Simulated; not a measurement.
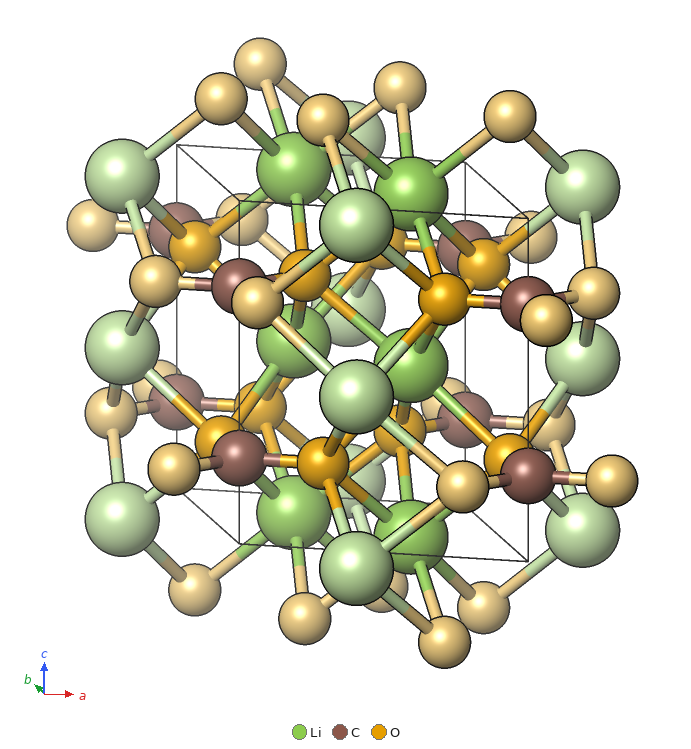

Drawn in the ball-and-stick manner and seen slightly off an axis. The edges of the conventional unit cell are marked. Atoms outside the box are added where they are bonded to one inside, in fainter colours.

> Count the atoms and give the formula.

Li₂CO₃. The cell holds 4 Li, 2 C, 6 O, counting shared atoms by their share.

> What lattice type does the structure have?

Primitive hexagonal.

> What is the Hermann-Mauguin symbol of the space group?

P6_3/mcm (No. 193), with Li on 4d, C on 2a and O on 6g.

> How many neighbours does O have, and of what kind?

Four Li and one C.

The model was built from a structure as deposited in the Crystallography Open Database. Earlier steps of the study may have refined or changed the cell and positions. The program was used for an electronic-structure calculation on it.

At this level of theory the cell isn't at rest (compressed, at 7 GPa), so its distances can differ from those at equilibrium, the more so the softer the solid.

Timing: the run behind this (12 atoms in its input) needed 3.1 s of wall time on one thread of AMD EPYC 9R45 (Zen 5), with a peak memory of 0.63 GiB. The host was shared, and the program was a development build.
